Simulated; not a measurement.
**Bi2Te3 (Tellurobismuthite, R-3m): from the cell to its phonons**

Wanted: phonon frequencies of Bi2Te3 (Tellurobismuthite, R-3m) and what follows from them.

Method: DFT PBEsol, scalar-relativistic, plane waves, PAW; PAW set soft_1.

Experimental background.

“Magnetic Transition to Antiferromagnetic Phase in Gadolinium Substituted Topological Insulator Bi2Te3” (2015, pmc:4431390) quotes from earlier work for Bi2Te3, rhombohedral Bi2Te3 type (hexagonal axes) (literature value for undoped Bi2Te3): lattice constant a (a, hexagonal cell) 4.383 Å [Cited literature experimental value, quoted in the theory part as input to the …]; lattice constant c (c, hexagonal cell) 30.487 Å [Cited literature experimental value, quoted in the theory part as input to the …].

“Metavalently bonded tellurides: the essence of improved thermoelectric performance in elemental Te” (2024, pmc:11014947) reports for Bi2Te3, rhombohedral, by FTIR optical absorption (individual Bi2Te3, 300 K): band gap (indirect optical gap from Tauc plot) 0.14 eV [Tauc-plot optical gap of a polycrystalline sample; carrier density not given …].

“Phonon mode calculations and Raman spectroscopy of the bulk-insulating topological insulator BiSbTeSe2” (2018, arxiv:1811.12168) quotes from earlier work for Bi2Te3, tetradymite (bulk crystal): Raman mode (Eg (low)) 35.8 cm⁻¹ [comparison value; measurement temperature not stated]; Raman mode (A1g (low)) 62.5 cm⁻¹ [comparison value; measurement temperature not stated]; Raman mode (Eg (high)) 103 cm⁻¹ [comparison value; measurement temperature not stated]; Raman mode (A1g (high)) 134 cm⁻¹ [comparison value; measurement temperature not stated].

For Bi2Te3, rhombohedral tetradymite (single crystal cleaved to 6 micrometre thickness, 300 K), “Revealing electrically undetectable room temperature surface-mobility of bulky topological insulators by spectroscopic techniques” (2019, arxiv:1905.01429) gives, by terahertz time-domain spectroscopy: infrared mode (Eu infrared-active phonon (alpha phonon), TO at Gamma) 1.7 THz [Asymmetric Fano-like line; bulk spectrum extracted by transfer-matrix modelling of …].

Report form: the programs' logs are mostly left out.

## 1. The structure

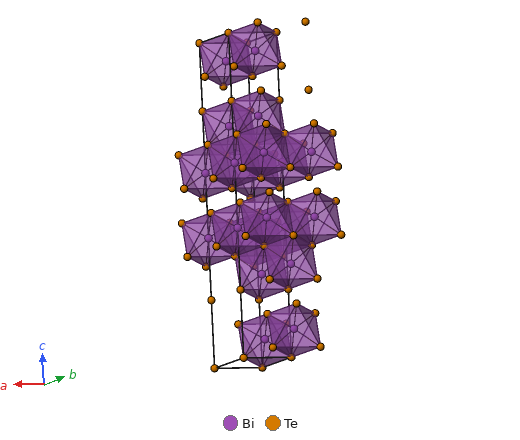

The starting structure, seen from a free direction (bismuth purple, tellurium orange). 1×2×1 cells are drawn. This picture shows the conventional cell, with its axes. Bonds to atoms that aren't drawn are left out. Some periodic images of atoms are drawn too.

## 2. Relaxation

The cell and atoms are relaxed, since residual forces and stress would shift the frequencies.

Input file input.yaml:

```yaml
crystal:
  lattice:
    - [2.193, 1.2661291403, 10.1656666667]
    - [-2.193, 1.2661291403, 10.1656666667]
    - [0.0, -2.5322582807, 10.1656666667]
  atoms:
    - { symbol: Bi, position: [0.4, 0.4, 0.4] }
    - { symbol: Bi, position: [0.6, 0.6, 0.6] }
    - { symbol: Te, position: [0.0, 0.0, 0.0] }
    - { symbol: Te, position: [0.2095, 0.2095, 0.2095] }
    - { symbol: Te, position: [0.7905, 0.7905, 0.7905] }
kpoints:
  mp_grid: { grid: [9, 9, 9] }
hamiltonian:
  xc: pbesol
  pseudopotentials: { kind: paw, paw: { folder: soft_1 }, xc_functional: pbe }
scf:
  occupations: { method: gaussian, width: 0.01 }
output:
  forces: true
  stress: true
  eigenvalues: true
  write_density: true
  write_potential: true
  elf: true
  volumetric_format: npy
relax:
  adjacent_minimum: "off"
  f_tol: 0.005
  max_steps: 80
  cell: { stress_tol: 0.05 }
```

Launch:

```
$ dft run input.yaml --threads 8 --pin off --max-ram 15360MiB --backend cpu --events-out ev --progress --plain --runs-dir out
```

Elapsed: 22 s, on 8 threads of Arm Neoverse V2, shared host; peak memory 0.95 GiB; 2.8 min of CPU time.

The steps of the relaxation:

```
step  energy less that of the first step (eV)  largest force component (eV/Å)  pressure (GPa)  volume (Å³)
   1                                   0.0000                          0.1219           -0.58       169.36
   2                                  -0.0012                          0.1236            0.56       166.68
   3                                  -0.0048                          0.0002           -0.01       168.03
  4*                                  -0.0046                          0.0003           -0.01       168.03
```

Relaxation steps marked * repeat the geometry before them on a plane-wave basis chosen anew for their cell, so energy and pressure can jump there.

Forces are held to the 12 operations that the run works with; a distortion that breaks them can't arise in this run.

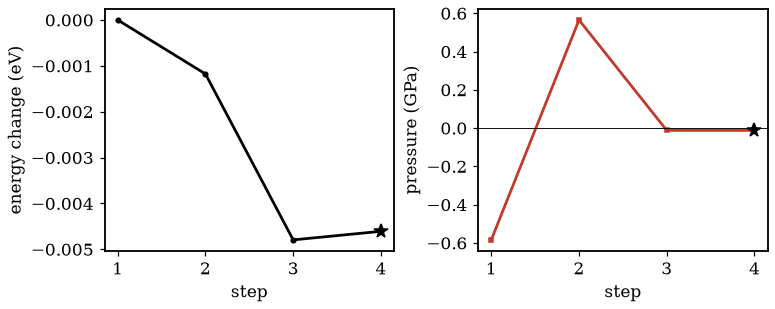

Energy and pressure along the relaxation. Stars mark steps on a basis chosen anew.

```
conventional cell, symmetrised  before   after  change
                         a (Å)   4.386   4.382  -0.1 %
                         b (Å)   4.386   4.382  -0.1 %
                         c (Å)  30.497  30.311  -0.6 %
              volume (Å³/atom)   33.87   33.61  -0.8 %
```

The atoms that moved most (Å, as changes of fractional coordinates times the final cell):

```
atom     dx     dy      dz  length
 Te5  0.000  0.000  -0.015   0.015
 Te4  0.000  0.000   0.015   0.015
```

Final coordinates:

```cif
data_structure
_symmetry_space_group_name_H-M 'P 1'
_symmetry_Int_Tables_number 1
_cell_length_a 10.4156
_cell_length_b 10.4156
_cell_length_c 10.4156
_cell_angle_alpha 24.288
_cell_angle_beta 24.288
_cell_angle_gamma 24.288
_cell_volume 168.03
loop_
_atom_site_label
_atom_site_type_symbol
_atom_site_fract_x
_atom_site_fract_y
_atom_site_fract_z
_atom_site_occupancy
Bi1 Bi 0.39986 0.39986 0.39986 1
Bi2 Bi 0.60014 0.60014 0.60014 1
Te3 Te 0.00000 0.00000 0.00000 1
Te4 Te 0.20998 0.20998 0.20998 1
Te5 Te 0.79002 0.79002 0.79002 1
```

This step gave:

| Quantity | Value |
| --- | --- |
| pressure | -0.01215 GPa |
| gap on the k-mesh | 0.2172 eV |
| volume per atom | 33.61 Å³ |
| direct gap on mesh | 0.2172 eV |

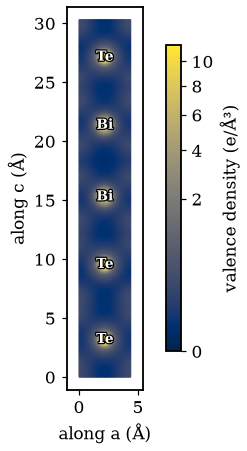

Valence density in the ac plane of the conventional cell at fractional y = 0.000, with atoms of Bi and Te within 0.2 Å of it. It is the smooth field of the valence electrons, not physical close to the nuclei. The map starts off the cell's origin, so that atoms lie inside it. The colour scale is stretched toward low values.

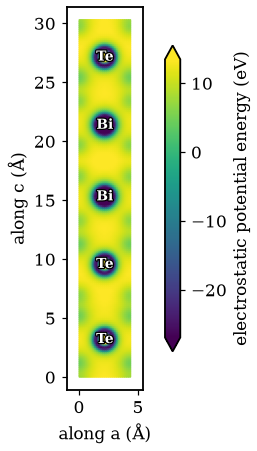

Electrostatic potential energy in the ac plane of the conventional cell at fractional y = 0.000, with atoms of Bi and Te within 0.2 Å of it. With pseudopotentials it is smooth inside the atoms' cores, unlike the true potential. The map starts off the cell's origin, so that atoms lie inside it.

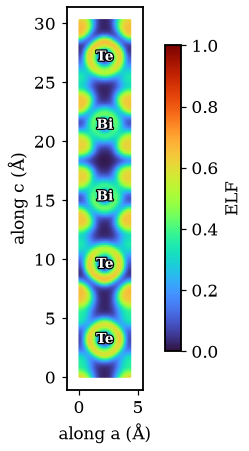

ELF in the ac plane of the conventional cell at fractional y = 0.000, with atoms of Bi and Te within 0.2 Å of it. It is the smooth field of the valence electrons, not physical close to the nuclei. The map starts off the cell's origin, so that atoms lie inside it.

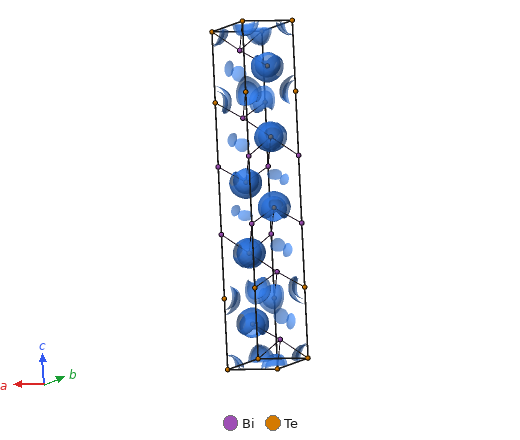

Surface of ELF = 0.59. Bonds to atoms that aren't drawn are left out.

In this step the volume went from 33.87 to 33.61 Å³/atom.

## 3. Relaxing to small forces for the phonons

Phonons need a cell at rest on their own settings, so the relaxation is repeated with tight tolerances on forces and stress, using the mesh and the filling of the phonon run that follows.

input.yaml, the sections that differ from step 2:

```yaml
crystal:
  lattice:
    - [2.1911013964, 1.265032981, 10.1035999089]
    - [-2.1911013964, 1.265032981, 10.1035999089]
    - [0.0, -2.5300659621, 10.1035999089]
  atoms:
    - { symbol: Bi, position: [0.399857028, 0.399857028, 0.399857028] }
    - { symbol: Bi, position: [0.600142972, 0.600142972, 0.600142972] }
    - { symbol: Te, position: [0.0, 0.0, 0.0] }
    - { symbol: Te, position: [0.209979582, 0.209979582, 0.209979582] }
    - { symbol: Te, position: [0.790020418, 0.790020418, 0.790020418] }
output:
  forces: true
  stress: true
  eigenvalues: true
relax:
  adjacent_minimum: "off"
  f_tol: 0.001
  max_steps: 60
  cell: { stress_tol: 0.01 }
# kpoints, hamiltonian, scf: as in step 2
```

Wall time 18 s (8 threads); peak memory 0.94 GiB; 2.3 min of CPU time.

Little changed from the start: no atom moved by 0.005 Å and no cell edge by 0.1 %.

This step gave:

- pressure: 6.60e-4 GPa
- gap on the k-mesh: 0.2166 eV
- volume per atom: 33.59 Å³
- direct gap on mesh: 0.2166 eV

The largest force component left is 0.32 meV/Å and the pressure is 0.001 GPa, within the tolerances set. The cell now holds 33.59 Å³/atom.

## 4. Modes at Γ

The zone centre is the only wavevector solved here; it holds the modes that light can see, as far as symmetry allows. No field response is asked.

input.yaml, the sections that differ from step 3:

```yaml
crystal:
  lattice:
    - [2.190922489, 1.2649296888, 10.101658624]
    - [-2.190922489, 1.2649296888, 10.101658624]
    - [0.0, -2.5298593776, 10.101658624]
  atoms:
    - { symbol: Bi, position: [0.3998637602, 0.3998637602, 0.3998637602] }
    - { symbol: Bi, position: [0.6001362398, 0.6001362398, 0.6001362398] }
    - { symbol: Te, position: [0.0, 0.0, 0.0] }
    - { symbol: Te, position: [0.2099598863, 0.2099598863, 0.2099598863] }
    - { symbol: Te, position: [0.7900401137, 0.7900401137, 0.7900401137] }
output:
  eigenvalues: true
phonons:
  method: dfpt
# kpoints, hamiltonian, scf: as in step 3
# relax: removed
```

Wall time 5.4 min (8 threads); peak memory 5 GiB.

Numbers from this step:

```
sum-rule residual before enforcement                    : 1.99e-4 eV/Å²
point group                                             : -3m
highest optical mode at the zone centre (no LO-TO term) : 138.6 cm⁻¹
lowest optical zone-centre mode                         : 40.68 cm⁻¹
```

Without the LO-TO term. Patterns of degenerate modes are one choice out of their space. Modes at Γ, with each element's share of the kinetic energy:

```
mode  frequency (cm⁻¹)  symmetry  Bi %  Te %
   1               0.0  acoustic    52    48
   2               0.0  acoustic    52    48
   3               0.0  acoustic    52    48
   4              40.7        Eg    72    28
   5              40.7        Eg    72    28
   6              61.0       A1g    53    47
   7              69.4        Eu    43    57
   8              69.4        Eu    43    57
   9              99.6        Eu     5    95
  10              99.6        Eu     5    95
  11             103.5       A2u     8    92
  12             109.9        Eg    28    72
  13             109.9        Eg    28    72
  14             128.5       A2u    40    60
  15             138.6       A1g    47    53
```

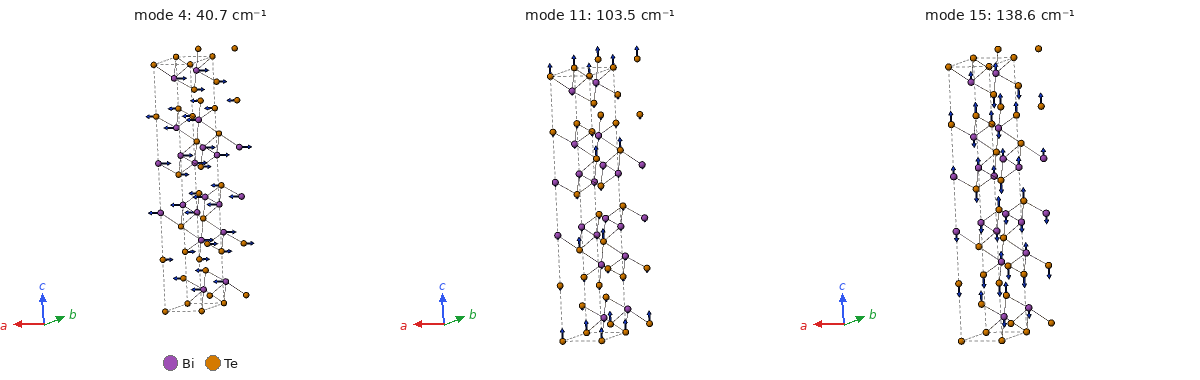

Displacement patterns of modes 4, 11 and 15 at Γ; arrows are exaggerated. Bonds to atoms that aren't drawn are left out. 1×2×1 conventional cells are drawn. Some periodic images of atoms are drawn too.

Before it was imposed, the acoustic sum rule was missed by 2.0e-4 eV/Å². Small misses are needed for a sound result but don't prove that mesh and cutoff are converged. The lowest optical mode is real, 40.7 cm⁻¹.

## 5. Summary of results

* space group after relaxation (within 0.01 Å): R-3m
* volume per atom: 33.6 Å³
* gap on the k-mesh: 0.217 eV
* highest optical mode at the zone centre (no LO-TO term): 139 cm⁻¹
* lowest optical zone-centre mode: 40.7 cm⁻¹
* imaginary modes at Γ (the only wavevector solved): none

In words: The structure is stable against zone-centre distortions, since no mode there is imaginary; other wavevectors were not solved, so zone-boundary instabilities are untested. Without the field, the optical modes at Γ span 41 to 139 cm⁻¹. No dispersion was computed. Spin-orbit coupling is left out, which can matter for the heavy elements here. The PAW files were made for PBE and serve the other functionals too. These are harmonic frequencies at zero temperature: anharmonic shifts, linewidths and thermal expansion are left out.

Calculation against experiment:

| quantity | measured | PBEsol, PAW; PAW set soft_1 |
| --- | --- | --- |
| lattice constant a (Å) | 4.383 | 4.382 (-0.0 %) |
| lattice constant c (Å) | 30.487 | 30.305 (-0.6 %) |
| band gap (least gap) (eV) | 0.14 | 0.22 (+0.08 eV) |
| Raman mode, Eg (low) (cm⁻¹) | 35.8 | 41 (+13.6 %) |
| Raman mode, A1g (low) (cm⁻¹) | 62.5 | 61 (-2.5 %) |
| Raman mode, Eg (high) (cm⁻¹) | 103 | 110 (+6.7 %) |
| Raman mode, A1g (high) (cm⁻¹) | 134 | 139 (+3.4 %) |
| infrared mode, Eu infrared-active phonon … (cm⁻¹) | 57 | 69 (+22.3 %) |

Measured values from pmc:4431390 (2015), pmc:11014947 (2024), arxiv:1811.12168 (2018) and arxiv:1905.01429 (2019).

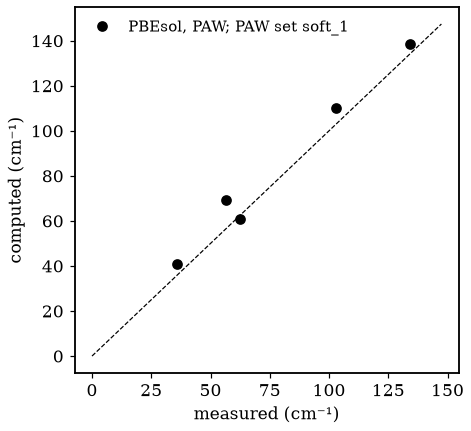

Computed against measured frequencies; the dashed line marks agreement.

How well it matches: Measured modes were matched to the nearest mode of that symmetry; at PBEsol, PAW; PAW set soft_1, 5 of them have a partner, and the computed frequencies miss them by 9.7 % on average (mean signed +8.7 %), which is a clear miss. The lattice constant a matches within 0.05 %: good agreement. The lattice constant c is off by -0.6 %: good agreement. The band gap is off by +0.08 eV. An optical gap can lie under the band gap by the exciton's binding. Spin-orbit coupling, left out here, can change the gap with such heavy elements. Zero-point and thermal motion shift the measured gap. The grades are ours: good and fair within 0.7 and 1.5 % for the lattice constant a, 0.8 and 2 % for the lattice constant c, 3 and 7 % for the Raman mode and 3 and 7 % for the infrared mode. Zero-point motion and thermal expansion (measured at up to 300 K) are not in the computed lattice constants, Raman mode and infrared mode.

[Logs are printed without paths, hosts, clocks, repeated set-up lines and the standing remarks that a program may print on its own settings, such as how far it seeks lower states.]

[Hosts, paths, dates, database ids (printed as entryN), source tags and the programs' standing remarks are cut or masked in the printed files.]
